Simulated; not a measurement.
## Single-point calculation of InSe

InSe (P1, 16 atoms in the cell), computed with DFT PBE+D3(BJ), scalar-relativistic, plane waves, PAW, no spin polarisation.

The structure derives from an entry of the Crystallography Open Database. It belongs to a series of runs on one base structure; here: all In atoms moved 0.5 A in one direction. Figures and captions count atoms from 1; the log counts them from 0 in places.

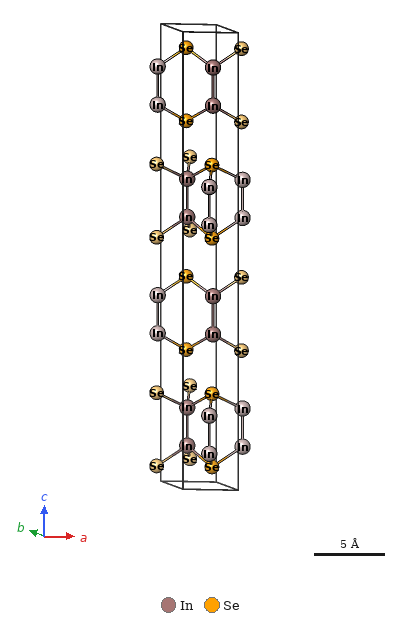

*The input geometry (ball-and-stick view of the cell of the calculation, seen slightly off an axis; neighbours outside the cell are drawn fainter). An atom can appear more than once, as a periodic image.*

## The input
```yaml
crystal:
  lattice:
    - [4.0317714842, 0.0, 0.0]
    - [-2.0158857421, 3.4916165276, 0.0]
    - [0.0, 0.0, 33.5247433087]
  atoms:
    - { symbol: In, position: [0.3715151476, 0.7381225516, 0.0829594237] }
    - { symbol: In, position: [0.3715151476, 0.7381225516, 0.5829594237] }
    - { symbol: In, position: [0.704848481, 0.4047892183, 0.3329594237] }
    - { symbol: In, position: [0.704848481, 0.4047892183, 0.8329594237] }
    - { symbol: In, position: [0.3715151476, 0.7381225516, 0.1663012291] }
    - { symbol: In, position: [0.3715151476, 0.7381225516, 0.6663012291] }
    - { symbol: In, position: [0.704848481, 0.4047892183, 0.4163012291] }
    - { symbol: In, position: [0.704848481, 0.4047892183, 0.9163012291] }
    - { symbol: Se, position: [0.295151519, 0.5952107817, 0.2953052404] }
    - { symbol: Se, position: [0.295151519, 0.5952107817, 0.7953052404] }
    - { symbol: Se, position: [0.6284848524, 0.2618774484, 0.0453052404] }
    - { symbol: Se, position: [0.6284848524, 0.2618774484, 0.5453052404] }
    - { symbol: Se, position: [0.295151519, 0.5952107817, 0.4554341068] }
    - { symbol: Se, position: [0.295151519, 0.5952107817, 0.9554341068] }
    - { symbol: Se, position: [0.6284848524, 0.2618774484, 0.2054341068] }
    - { symbol: Se, position: [0.6284848524, 0.2618774484, 0.7054341068] }
basis:
  ecutwfc: 420
kpoints:
  mp_grid: { grid: [6, 6, 1] }
hamiltonian:
  xc: pbe
  dispersion: d3bj
scf:
  occupations: { method: gaussian, width: 0.03 }
output:
  forces: true
  stress: true
  eigenvalues: true
```

Machine: 2 threads of Intel Xeon (Sapphire Rapids), 192 GiB of memory available, shared host.

Command:
```bash
dft run input.yaml --threads 2 --pin off --max-ram 5120MiB --backend cpu --events-out ev --progress --plain --runs-dir out
```

## The program's output
```
Engine: dft, x86_64-unknown-linux-gnu
Pseudopotentials: kind: paw
Pseudopotential: In, paw, valence charge 13, recommended cutoff 420 eV (normal), In.paw
Pseudopotential: Se, paw, valence charge 16, recommended cutoff 420 eV (normal), Se.paw
Functional definition: PBE
  parameter kappa = 0.804
  parameter beta = 0.06672455060314922
  exchange = pbe_x(kappa = kappa, mu = beta*pi^2/3)
  correlation = pbe_c(beta = beta)
Crystal: 16 atoms, lattice volume = 471.941 Å³
Basis set: ecut = 420 eV, 9257 PW (Γ), exchange–correlation on 54×54×450 points (8 copies of the dense FFT grid, shifted against one another)
Bands: 140, of which v1, the nominal top of the filled ones, is band 116 counted from 1 (115 counted from 0)
Symmetry: 2 space group operations
Space group: P1 (ITA 1), of the structure as read, at distance tolerance 7.8e-5 Å
k-points: 20 of 36 (time reversal used)
Non-local potential: In, projectors of the file, l = 0: 2, l = 1: 2, l = 2: 2, l = 3: 2
Non-local potential: Se, projectors of the file, l = 0: 2, l = 1: 2, l = 2: 3, l = 3: 1
PAW form: soft (Blöchl's): semilocal exchange-correlation on the pseudo side does not see the compensation charge
PAW one-centre angular grid: In, 590 points (default); XC on 64 Gauss nodes
PAW one-centre angular grid: Se, 590 points (default); XC on 64 Gauss nodes
Initial density: superposition of atomic densities (neutral atoms: chi_scale 0, normalization atom), corrected by the library's trained network
Initial wavefunctions: pseudopotential atomic-orbital guess
Functional: x = pbe(κ = 0.804, μ = 0.2195149727645171), c = pbe(β = 0.06672455060314922)
SCF iter   1: F=—  HF=-88542.911086 eV  |F-HF|=—  |Δ(HF+E_count)|=         —  Δρ=2.08e-3  dr2=7.68e-2  ethr=1.77e-3  ⟨swp⟩=6.0  Hψ=10978  notcnv=0  defer=22
preconditioner: auto → Resta (q_TF=auto, 2.424 Å⁻¹)  ε∞=3.3  [insulator: Δε(μ)=0.437 eV  Ē_g=14.048 eV  σ=0.030 eV  W_gap=1.00  n_scr=126 (ndim 8)  ℏωp=21.1 eV  f_vac=0.079  D(μ)=0.00/eV (n_scr^D=0)  ε∞_Penn≈3.3]
SCF iter   2: F=—  HF=-88542.899529 eV  |F-HF|=—  |Δ(HF+E_count)|=   1.16e-2  Δρ=7.22e-4  dr2=2.44e-3  ethr=3.31e-5  ⟨swp⟩=2.4  Hψ=3509  notcnv=0  defer=316
SCF iter   3: F=—  HF=-88542.900314 eV  |F-HF|=—  |Δ(HF+E_count)|=   7.85e-4  Δρ=4.01e-4  dr2=7.99e-4  ethr=1.05e-6  ⟨swp⟩=2.8  Hψ=4756  notcnv=0  defer=196
automatic band count: iteration 3 solves 134 bands in place of 140: the levels show a gap, and the empty bands left out lie too high to hold charge; the band table lists the bands solved (type scf.n_extra_bands for more)
SCF iter   4: F=—  HF=-88542.901032 eV  |F-HF|=—  |Δ(HF+E_count)|=   7.18e-4  Δρ=9.44e-5  dr2=6.22e-5  ethr=3.44e-7  ⟨swp⟩=2.0  Hψ=3204  notcnv=0  defer=196
SCF iter   5: F=—  HF=-88542.901147 eV  |F-HF|=—  |Δ(HF+E_count)|=   1.14e-4  Δρ=3.69e-5  dr2=2.78e-5  ethr=2.68e-8  ⟨swp⟩=2.0  Hψ=4764  notcnv=0  defer=196
SCF iter   6: F=—  HF=-88542.901155 eV  |F-HF|=—  |Δ(HF+E_count)|=   7.80e-6  Δρ=2.28e-5  dr2=1.90e-5  ethr=1.20e-8  ⟨swp⟩=2.0  Hψ=2998  notcnv=0  defer=196
SCF iter   7: F=—  HF=-88542.901155 eV  |F-HF|=—  |Δ(HF+E_count)|=   1.17e-8  Δρ=8.82e-6  dr2=1.32e-6  ethr=8.19e-9  ⟨swp⟩=2.0  Hψ=2816  notcnv=0  defer=196
SCF iter   8: F=—  HF=-88542.901155 eV  |F-HF|=—  |Δ(HF+E_count)|=   4.60e-7  Δρ=2.75e-6  dr2=1.16e-7  ethr=5.71e-10  ⟨swp⟩=2.0  Hψ=3036  notcnv=0  defer=196
SCF iter   9: F=-88542.901155 eV  HF=-88542.901155 eV  |F-HF|=4.25e-9  |Δ(HF+E_count)|=   5.69e-8  Δρ=9.90e-7  dr2=8.64e-9  ethr=4.31e-11  ⟨swp⟩=9.3  Hψ=9882  notcnv=0
SCF 1 converged in 9 iterations: F = -88542.901155 eV  dr2 = 8.64e-9
  greatest PAW one-centre occupation: 1.000 electrons in one spin orbital (limit 2), on the Se atom at site 11 (counted from 0), in its partial waves of l = 2
```

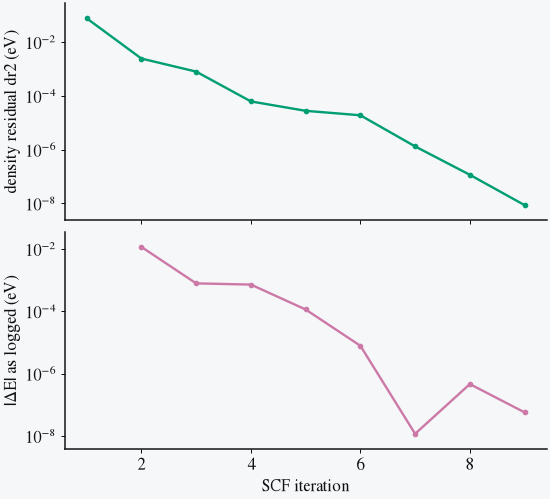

*Convergence of the self-consistent field: density residual dr2 and size of the energy change against the SCF iteration.*

The residual falls at every step.

```
SCF converged after 9 iterations
Free energy (F): -88542.901155 eV
Harris-Foulkes:  -88542.901155 eV  (|F-HF|=4.25e-9)
Internal energy: -88542.901155 eV  (E = F + TS)
E sigma→0 (E₀):  -88542.901155 eV
Fermi energy:    7.403435 eV
--- Per-component energies (eV) ---
  E_band       = -3686.152911
  E_kinetic    = 2903.048033
  E_local      = -32068.272261  (includes V_loc(G=0)·N_el)
  E_nonlocal   = -1829.942859
  E_hartree    = 14780.909656
  E_xc         = -2560.860763
  E_vxc        = -1585.409297  (∫ρ·V_xc dr)
  E_paw        = -48525.561847  (= ΣΔE_a)
  E_vpaw       = -667.392284  (= ΣTr[D̂ρ^β])
  E_aug_tail   = -0.004514  (compensation charges beyond the density's cutoff)
  E_ewald      = -21237.459575
  E_disp       = -4.757025  (pairwise vdW)
  E_smearing   = -0.000000  (= −TS)
  E_closure    = -0.000000  (closes the sum)
  Σ components = -88542.901155   (vs F -88542.901155, Δ=0.00e0)
--- Forces (eV/Å), atoms counted from 1 ---
  atom   1  In     0.02365723    -4.87359259     2.62356098
  atom   2  In     0.02365723    -4.87359259     2.62356098
  atom   3  In    -0.24640853    -1.27483879     1.14719726
  atom   4  In    -0.24640853    -1.27483879     1.14719726
  atom   5  In     0.02039937    -4.28533577    -2.12379139
  atom   6  In     0.02039937    -4.28533577    -2.12379139
  atom   7  In    -0.21736072    -1.13250870    -0.77782037
  atom   8  In    -0.21736072    -1.13250870    -0.77782037
  atom   9  Se     0.24726542     1.27262283    -1.18141070
  atom  10  Se     0.24726542     1.27262283    -1.18141070
  atom  11  Se    -0.02403531     4.88826985    -2.63217270
  atom  12  Se    -0.02403531     4.88826985    -2.63217270
  atom  13  Se     0.21745820     1.12171890     0.81192055
  atom  14  Se     0.21745820     1.12171890     0.81192055
  atom  15  Se    -0.02097549     4.28365987     2.13252297
  atom  16  Se    -0.02097549     4.28365987     2.13252297
  max |Σ_I F_I| component: 1.32e-5 eV/Å
--- Stress (GPa, compression-positive) ---
        2.684047       0.065910      -0.017246
        0.065910       7.361859      -0.489810
       -0.017246      -0.489810       5.978051
  P = ⅓ Tr σ = 5.3413 GPa (53.413 kbar)
--- Band table (eV; the first three rows and the last of 20) ---
  k-point 0: bands = ["-40.3141", "-40.3141", "-40.2922", "-40.2922", "-40.2839", "-40.2839", "-40.2782", "-40.2782", "-40.2766", "-40.2766", "-40.2562", "-40.2562", "-40.2112", "-40.2112", "-40.2099", "-40.2099", "-40.2094", "-40.2094", "-40.2043", "-40.2043", "-40.2033", "-40.2033", "-40.1895", "-40.1895", "-40.1841", "-40.1841", "-40.1799", "-40.1799", "-40.1741", "-40.1741", "-40.1527", "-40.1527", "-40.1143", "-40.1143", "-40.1137", "-40.1137", "-40.1070", "-40.1070", "-40.1064", "-40.1064", "-8.3314", "-8.3313", "-8.1252", "-8.1252", "-7.8572", "-7.8572", "-7.8316", "-7.8315", "-7.7250", "-7.7250", "-7.6700", "-7.6700", "-7.6591", "-7.6591", "-7.6507", "-7.6507", "-7.6126", "-7.6126", "-7.5866", "-7.5866", "-7.5477", "-7.5477", "-7.5238", "-7.5238", "-7.5143", "-7.5143", "-7.4611", "-7.4611", "-7.4493", "-7.4493", "-7.3773", "-7.3773", "-7.3333", "-7.3333", "-7.3279", "-7.3279", "-7.3073", "-7.3073", "-7.2247", "-7.2247", "-6.1277", "-6.1058", "-6.0576", "-6.0173", "-5.8360", "-5.7881", "-5.7392", "-5.7096", "0.8064", "0.9468", "0.9796", "1.1650", "2.8155", "3.1990", "3.2757", "3.7120", "5.2031", "5.2039", "5.2353", "5.2836", "5.4433", "5.4434", "5.6198", "5.6260", "5.7505", "6.2851", "6.2974", "6.3150", "6.3155", "6.3313", "6.3568", "6.4387", "6.4387", "6.4649", "6.4783", "7.1822", "7.6246", "8.3547", "8.4971", "8.8882", "9.1771", "9.1862", "9.3800", "9.3892", "10.7723", "10.7739", "11.0362", "11.0395", "12.0632", "12.0938", "12.2656", "12.3288", "12.3698", "12.4413"]
  k-point 1: bands = ["-40.3141", "-40.3141", "-40.2922", "-40.2922", "-40.2839", "-40.2839", "-40.2781", "-40.2781", "-40.2765", "-40.2765", "-40.2561", "-40.2561", "-40.2112", "-40.2112", "-40.2099", "-40.2099", "-40.2094", "-40.2094", "-40.2042", "-40.2042", "-40.2033", "-40.2033", "-40.1895", "-40.1895", "-40.1841", "-40.1841", "-40.1798", "-40.1798", "-40.1741", "-40.1741", "-40.1526", "-40.1526", "-40.1143", "-40.1143", "-40.1137", "-40.1137", "-40.1070", "-40.1070", "-40.1064", "-40.1064", "-8.3712", "-8.3712", "-8.1662", "-8.1662", "-7.8625", "-7.8624", "-7.8444", "-7.8442", "-7.7272", "-7.7272", "-7.7003", "-7.7003", "-7.6506", "-7.6506", "-7.6466", "-7.6466", "-7.6070", "-7.6070", "-7.5919", "-7.5919", "-7.5325", "-7.5325", "-7.5269", "-7.5269", "-7.5040", "-7.5040", "-7.4566", "-7.4566", "-7.4492", "-7.4492", "-7.3808", "-7.3808", "-7.3311", "-7.3311", "-7.3169", "-7.3168", "-7.3083", "-7.3083", "-7.2021", "-7.2020", "-5.9306", "-5.9155", "-5.8486", "-5.8185", "-5.6384", "-5.6046", "-5.5258", "-5.5070", "0.9772", "1.0444", "1.1639", "1.2507", "2.8276", "2.9132", "3.2381", "3.3158", "4.2291", "4.3468", "4.5560", "4.6849", "4.9953", "4.9974", "5.1000", "5.1693", "5.2441", "5.2442", "5.3757", "5.5772", "5.9287", "5.9316", "6.0805", "6.0825", "6.1172", "6.5312", "6.6428", "6.9257", "8.7303", "8.8918", "9.0597", "9.2520", "9.5570", "9.6157", "9.9405", "9.9822", "10.4515", "10.4629", "11.1609", "11.1615", "11.3754", "11.4217", "11.9066", "11.9147", "12.3072", "12.3186"]
  k-point 2: bands = ["-40.3141", "-40.3141", "-40.2922", "-40.2922", "-40.2839", "-40.2839", "-40.2780", "-40.2780", "-40.2764", "-40.2764", "-40.2560", "-40.2560", "-40.2112", "-40.2112", "-40.2099", "-40.2099", "-40.2094", "-40.2094", "-40.2041", "-40.2041", "-40.2034", "-40.2034", "-40.1895", "-40.1895", "-40.1841", "-40.1841", "-40.1798", "-40.1798", "-40.1740", "-40.1740", "-40.1525", "-40.1525", "-40.1142", "-40.1142", "-40.1137", "-40.1137", "-40.1069", "-40.1069", "-40.1064", "-40.1064", "-8.4429", "-8.4429", "-8.2389", "-8.2389", "-7.9219", "-7.9218", "-7.8217", "-7.8216", "-7.7712", "-7.7712", "-7.7082", "-7.7082", "-7.6498", "-7.6498", "-7.6429", "-7.6429", "-7.6025", "-7.6025", "-7.5740", "-7.5740", "-7.5499", "-7.5499", "-7.4844", "-7.4844", "-7.4819", "-7.4819", "-7.4691", "-7.4691", "-7.4259", "-7.4259", "-7.3883", "-7.3883", "-7.3322", "-7.3322", "-7.3236", "-7.3236", "-7.2718", "-7.2718", "-7.1651", "-7.1651", "-5.5060", "-5.5021", "-5.3965", "-5.3880", "-5.1780", "-5.1687", "-5.0384", "-5.0338", "0.8096", "0.8132", "1.4719", "1.5219", "1.7373", "1.8058", "2.9208", "2.9633", "3.3712", "3.4620", "3.6269", "3.9850", "4.0708", "4.6259", "4.6278", "4.7033", "4.7720", "4.8771", "4.8822", "5.1795", "5.3172", "5.3301", "5.5181", "5.5268", "5.7449", "5.7790", "6.4338", "6.4484", "8.4431", "8.5247", "8.6498", "8.6621", "9.2325", "9.3141", "9.3798", "9.4645", "10.3107", "10.3741", "10.6877", "10.8375", "11.4432", "11.4568", "11.4775", "11.5786", "11.9461", "12.0080"]
  k-point 19: bands = ["-40.3140", "-40.3140", "-40.2920", "-40.2920", "-40.2841", "-40.2841", "-40.2780", "-40.2780", "-40.2766", "-40.2766", "-40.2561", "-40.2561", "-40.2112", "-40.2112", "-40.2099", "-40.2099", "-40.2092", "-40.2092", "-40.2041", "-40.2041", "-40.2033", "-40.2033", "-40.1893", "-40.1893", "-40.1842", "-40.1842", "-40.1798", "-40.1798", "-40.1741", "-40.1741", "-40.1526", "-40.1526", "-40.1143", "-40.1143", "-40.1136", "-40.1136", "-40.1070", "-40.1070", "-40.1064", "-40.1064", "-8.3986", "-8.3986", "-8.1952", "-8.1952", "-8.0299", "-8.0299", "-7.8470", "-7.8466", "-7.8285", "-7.8281", "-7.7074", "-7.7074", "-7.6707", "-7.6707", "-7.6433", "-7.6433", "-7.5801", "-7.5801", "-7.5597", "-7.5597", "-7.5316", "-7.5316", "-7.5166", "-7.5166", "-7.4710", "-7.4710", "-7.4354", "-7.4353", "-7.4199", "-7.4199", "-7.4121", "-7.4121", "-7.3731", "-7.3731", "-7.3064", "-7.3064", "-7.2535", "-7.2535", "-7.1325", "-7.1324", "-5.1207", "-5.1156", "-5.0316", "-5.0155", "-4.9391", "-4.9231", "-4.8244", "-4.8193", "0.4303", "0.4359", "1.0038", "1.0901", "1.1426", "1.2383", "1.8755", "1.8927", "3.3730", "3.4595", "3.8234", "4.1646", "4.2584", "4.6068", "4.7429", "4.7645", "4.8616", "4.8849", "4.9867", "5.0051", "5.1492", "5.2305", "5.3167", "5.4062", "5.6034", "5.6125", "5.8892", "6.0087", "8.0226", "8.1535", "8.3182", "8.4599", "8.5367", "8.6194", "8.8795", "9.0519", "9.9966", "10.1161", "10.3112", "10.3355", "10.5284", "10.6098", "10.9393", "11.0490", "12.3428", "12.6329"]
```

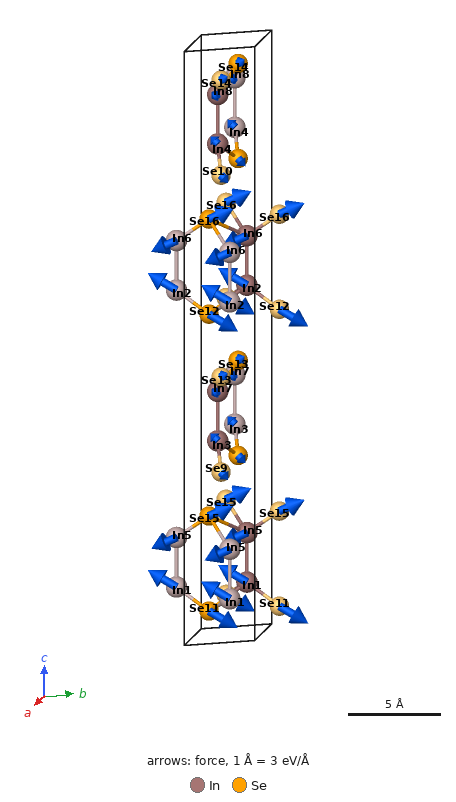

*Forces on the atoms as blue arrows (ball-and-stick view of the cell of the calculation, seen slightly off an axis; neighbours outside the cell are drawn fainter; atoms are numbered from 1 in the order of the input).*

The largest act on Se11, Se12 (5.55 eV/Å); In1, In2 (5.53 eV/Å); Se15, Se16 (4.79 eV/Å); In5, In6 (4.78 eV/Å), among others. The geometry is not a stationary point of this energy.

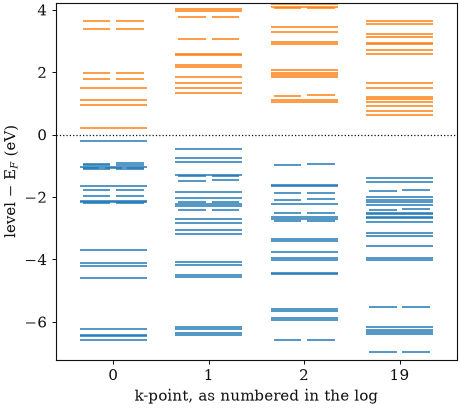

*Kohn–Sham levels near the Fermi level (dotted) at the few k-points that the log prints; levels within 0.02 eV of each other stand side by side.*

Among these points the highest filled and lowest empty levels are 0.44 eV apart, which is the gap on the mesh.

## Results in brief

| quantity | value |
| --- | --- |
| outcome | converged |
| space group (tolerance 0.01 Å) | P1 (1) |
| electrons treated | 232 |
| free energy | −88542.9012 eV |
| Fermi energy | 7.403 eV |
| gap on the k-point mesh | 0.44 eV |
| pressure | 5.34 GPa |
| largest force (length of the vector) | 5.552 eV/Å |
| wall time | 64 s (CPU time 2.1 min) |
| peak memory | 1.6 GiB |
